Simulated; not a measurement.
# How the atoms sit in Nb₃B₂

Nb₃B₂, tetragonal, space group P4/mbm (No. 127), a = 6.207 Å and c = 3.295 Å. The picture shows the structure after relaxing cell and atoms with r²SCAN.

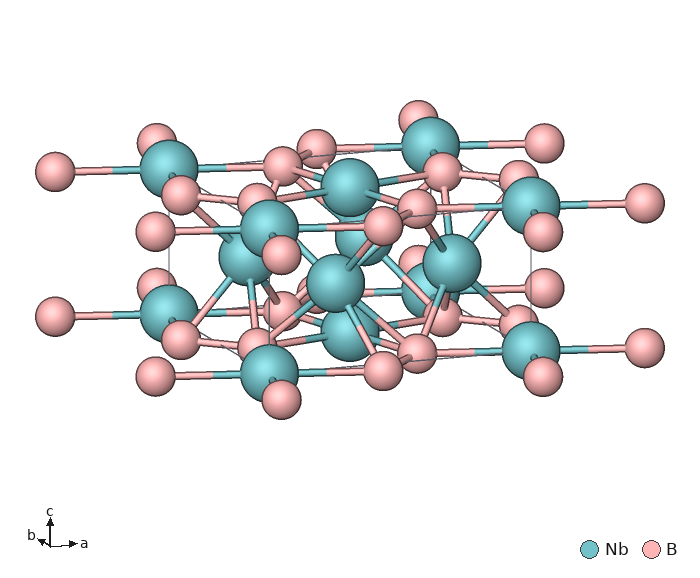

Atoms beyond the cell are drawn where they complete the neighbours of those inside.

Of the 6 Nb atoms in the cell, 2 have four B neighbours, 2.54 Å away, in a flat square. The other 4 have six B neighbours, 2.45–2.51 Å away. Each B is bound to one B and eight Nb. The bonds link all atoms into one three-dimensional net.

With 2 formula units in a cell of 127.0 Å³ the density is 7.86 g/cm³. Whether Nb₃B₂ takes this structure at room conditions isn't tested here.

Run time: 78 s on 4 threads of Intel Xeon Platinum 8488C (Sapphire Rapids), shared host (cell relaxation, r2SCAN, Nb3B2, 10 atoms, k-mesh 6×6×12, cutoff 500 eV).
